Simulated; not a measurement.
# Which axis? Three views of Li₂S

Li₂S (space group P6₃/mmc, No. 194), with a = 3.817 Å and c = 6.943 Å. The picture shows the structure after relaxing cell and atoms with LDA.

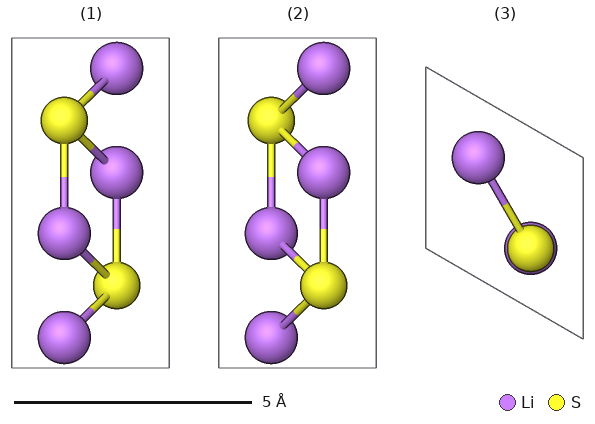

**Which panel looks down c?** Panel (3). Down c the outline of a hexagonal cell is a rhombus with angles of 60° and 120°, 3.82 Å on a side. The other two show rectangles of 3.31 by 6.94 Å, since a and b make an angle of 120° and so one of them is seen foreshortened.

Atoms that lie behind one another merge in such a view: the 6 balls drawn show at 6 places down a, 6 places down b and 2 places down c.

This is not the usual form of Li₂S, which has the space group Fm3̄m.

The run (cell relaxation, LDA, Li2S, 6 atoms, k-mesh 6×6×4, cutoff 420 eV) took 4.2 s on 4 threads of Arm Neoverse N1, shared host.
